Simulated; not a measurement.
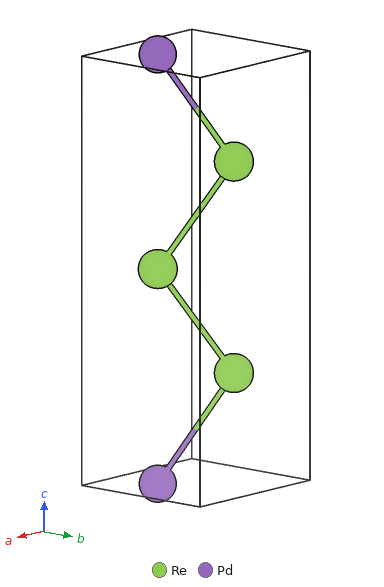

Structure drawing (ball-and-stick), viewed from a general direction. Lines trace the edges of the conventional unit cell. Cell: a = 2.625 Å, b = 2.625 Å, c = 9.169 Å, α = 90.00°, β = 90.00°, γ = 120.00°.

The material is Re3Pd. Its lattice is primitive hexagonal, its space group P-6m2 (No. 187). Cell content 3 Re, 1 Pd; Z = 1. The Pd atoms are each bonded to six Re and six Pd in an anticuboctahedral arrangement (about 2.8 Å to Re, 2.6 Å to Pd). Re takes two kinds of site: 1f with twelve Re in an anticuboctahedral arrangement at about 2.6 to 2.7 Å; 2h with nine Re and three Pd in an anticuboctahedral arrangement (about 2.6 to 2.7 Å to Re, 2.8 Å to Pd). The bonds build a three-dimensional framework.

Provenance: a structure listed in the Materials Project, with elements exchanged, so it need not be a known form of the compound. The cell was then strained or its atoms displaced on purpose. It was run through an electronic-structure code as a DFT input.

At this level of theory the cell isn't at rest (compressed, at 25 GPa), so its distances can differ from those at equilibrium, the more so the softer the solid.

Cost: the PBEsol single point behind this (4 atoms in its input) took 19 s of wall time on one thread (processor not recorded). The program was a development build.
